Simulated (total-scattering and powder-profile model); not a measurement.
# CsBr: G(r) from the crystal structure

CsBr (space group Pm3̄m, No. 221), with a = 4.286 Å. Total scattering of X-rays by this structure would give the G(r) below, computed and cut at Q = 27 Å⁻¹.

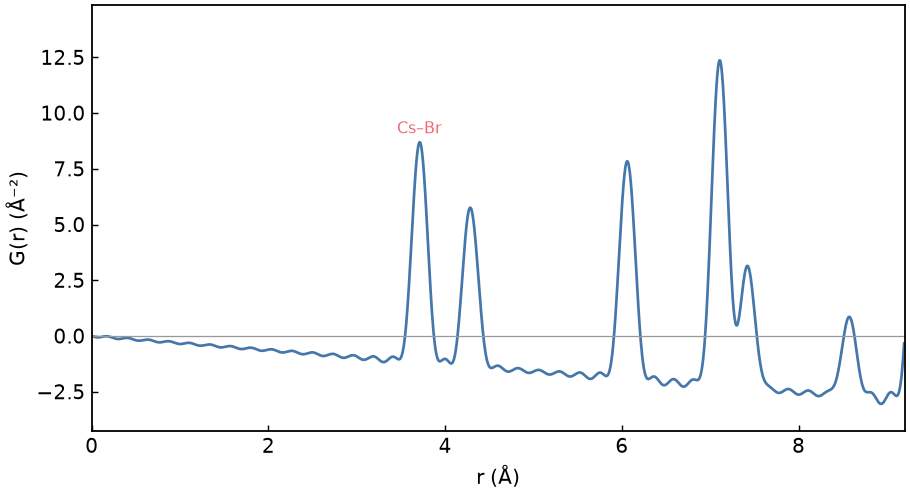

Cs–Br pairs make the first peak, at 3.71 Å. In the structure Cs has eight Br neighbours at 3.71 Å. Next come Br–Br pairs at 4.29 Å and Cs–Cs pairs at 4.29 Å. With X-rays a pair counts by the product of its electrons: Cs–Cs weighs 2.5 times as much as Br–Br. Below the first distance there are no pairs, so G(r) falls along −4πρ₀r, here with ρ₀ = 0.025 atoms/Å³; the ripples on that line and between the peaks come from the cut at Q = 27 Å⁻¹.

| pair | distance (Å) | neighbours per first atom |
| --- | --- | --- |
| Cs–Br | 3.71 | 8 |
| Br–Br | 4.29 | 6 |
| Cs–Cs | 4.29 | 6 |
| Br–Br | 6.06 | 12 |
| Cs–Cs | 6.06 | 12 |
